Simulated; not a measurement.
# Single-point calculation, with input and output: C₂H₆F₂

C₂H₆F₂, computed with RKS wB97M-V/def2-TZVPPD.

The geometry is a complex of two molecules. The geometry comes from this level: PBE0-D4/def2-TZVP.

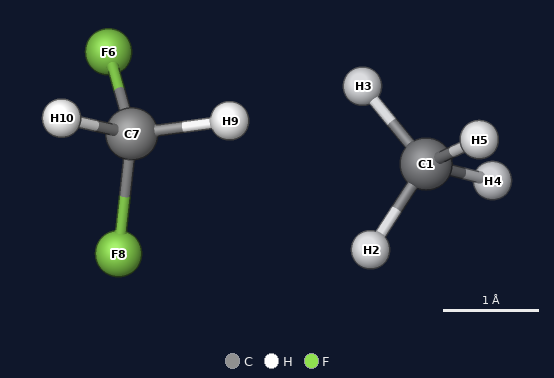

The structure (ball-and-stick view, seen at a tilt; atoms are numbered from 1 in the order of the input). Bond lengths as drawn: C–F 1.35 Å and C–H 1.09 Å.

**Summary**

| quantity | value |
| --- | --- |
| outcome | converged |
| total energy | −7606.1218 eV |
| SCF solution under orbital rotations | stable |
| hardware | 4 threads of Arm Neoverse V1, 23 GiB of memory available, shared host |
| wall time | 7 s (CPU time 27 s) |
| peak memory | 0.57 GiB |

**Input file**
```yaml
crystal:
  periodic: [false, false, false]
  atoms:
    - {symbol: C, position_ang: [0.122525, 0.052545, -1.793134]}
    - {symbol: H, position_ang: [-0.302801, 0.913168, -1.277404]}
    - {symbol: H, position_ang: [0.974038, -0.323619, -1.226584]}
    - {symbol: H, position_ang: [0.453280, 0.353171, -2.786871]}
    - {symbol: H, position_ang: [-0.631296, -0.729589, -1.888381]}
    - {symbol: F, position_ang: [1.154574, -0.316242, 1.678764]}
    - {symbol: C, position_ang: [-0.174371, -0.105547, 1.809600]}
    - {symbol: F, position_ang: [-0.423032, 1.209108, 1.616106]}
    - {symbol: H, position_ang: [-0.698854, -0.679552, 1.041446]}
    - {symbol: H, position_ang: [-0.474065, -0.373744, 2.826457]}
basis:
  gaussian: {orbitals: "def2-TZVPPD.json"}
hamiltonian: {xc: {name: wB97M-V}}
```

Launch command:
```bash
dft run in.yaml --threads 4 --pin off --events-out ev --progress --plain --max-ram 9574MiB
```

**The program's output**
```
Functional definition: wB97M-V
  name "wB97M-V"
  cite "Mardirossian & Head-Gordon, J. Chem. Phys. 144, 214110 (2016) doi:10.1063/1.4952647"
  cite "Becke, J. Chem. Phys. 107, 8554 (1997) doi:10.1063/1.475007"
  cite "Vydrov & Van Voorhis, J. Chem. Phys. 133, 244103 (2010) doi:10.1063/1.3521275"
  # Of w^i u^j: cxij and so on, Table III.
  parameter omega = 0.3/bohr
  parameter cx = 0.15
  parameter cx01 = 1.007
  parameter cx10 = 0.259
  parameter css00 = 0.443
  parameter css04 = -1.437
  parameter css10 = -4.535
  parameter css20 = -3.390
  parameter css43 = 4.278
  parameter cos00 = 1.000
  parameter cos10 = 1.358
  parameter cos20 = 2.924
  parameter cos21 = -8.812
  parameter cos60 = -1.390
  parameter cos61 = 9.142
  parameter b = 6.0
  parameter c = 0.01
  gx(w, u) = 1 - cx + cx01*u + cx10*w
  gss(w, u) = css00 + css04*u^4 + css10*w + css20*w^2 + css43*w^4*u^3
  gos(w, u) = cos00 + cos10*w + (cos20 + cos21*u)*w^2 + (cos60 + cos61*u)*w^6
  exchange = spin_sum(e_x_unif_sr(omega)*gx(b97_w, b97_u_x)) + cx*exact_x_sr(omega) + exact_x_lr(omega)
  correlation = spin_sum(e_c_pw_mod_same_spin*gss(b97_w, b97_u_same))
      + integral(e_c_pw_mod_opposite_spin*gos(b97_w_opposite, b97_u_opposite)) + vv10(b, c)
1096 factors; their error is unknown
354 factors; integrals over basis functions are off by at most 1.9e-5 eV
mean field evaluation 1: about -7602.5356 eV, gradient 4.4e1 eV
mean field evaluation 2: about -7603.8416 eV, gradient 3.8e1 eV
mean field evaluation 4: about -7606.1269 eV, gradient 1.5e0 eV
mean field evaluation 8: about -7606.1382 eV, gradient 3.2e-2 eV
mean field evaluation 16: about -7606.1217 eV, gradient 4.3e-5 eV
mean field -7606.12171911 eV, -279.5198175628 hartree, gradient 4.3e-5 eV, S^2 0.000000; 0 other end points of the search recorded, 0 dependent functions left out
reference -7606.12178374 eV, -279.5198199381 hartree; 18, 18 occupied and 238, 238 virtual orbitals, 1096 factors
Total energy: -7606.12178374 eV, -279.5198199381 hartree
```
